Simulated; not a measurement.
# Phonon dispersion of TlCl

TlCl (space group Pm3̄m, No. 221); a = 3.694 Å. Frequencies computed with LDA from force constants that density-functional perturbation theory gave on 4 × 4 × 4 wavevectors (a plane-wave cutoff of 420 eV and 12 × 12 × 12 k-points), at the computed lattice constants. The density of states beside it is slightly smoothed.

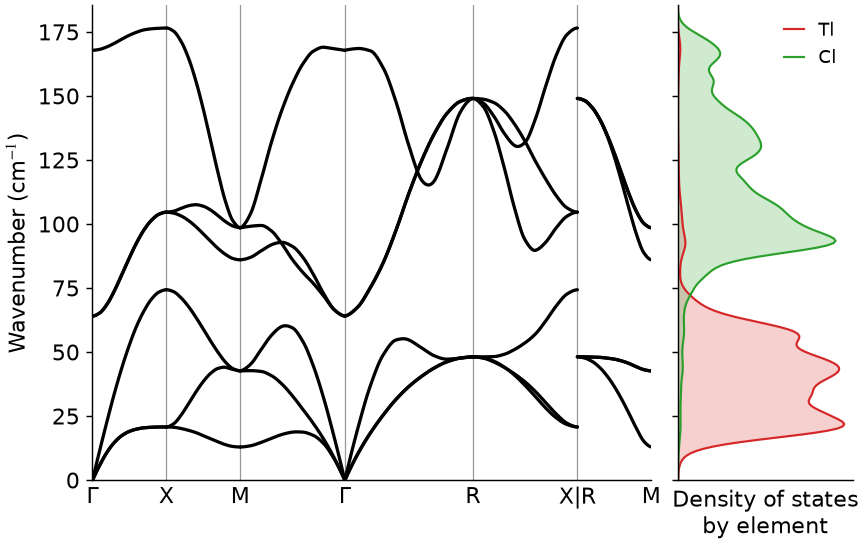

With two atoms in the primitive cell there are six branches, three of them acoustic. In the lowest 30 % of the frequency range Tl has 98 % of the density of states, in the highest quarter Cl has 98 %. Half of the modes lie below 71.0 cm⁻¹. Close to Γ the long-range electric field of the longitudinal optical vibrations matters: towards X the highest mode starts at 168 cm⁻¹, while without that field no zone-centre mode would lie above 64.1 cm⁻¹.

```
point                frequencies (cm⁻¹)
    Γ          0.0 (3×), 64.1 (2×), 168
    X    20.8 (2×), 74.4, 105 (2×), 177
    M  13.0, 42.7 (2×), 86.1, 98.6 (2×)
    R               48.2 (3×), 149 (3×)
```

The lowest polar modes of TlCl at the zone centre depend strongly on volume, functional and k-points, so their values here are no measure of the real ones.

Run time: 3.6 min on 4 threads of Arm Neoverse V2, shared host (DFPT phonons, LDA, TlCl, 2 atoms, k-mesh 12×12×12, cutoff 420 eV, q-mesh 4×4×4).
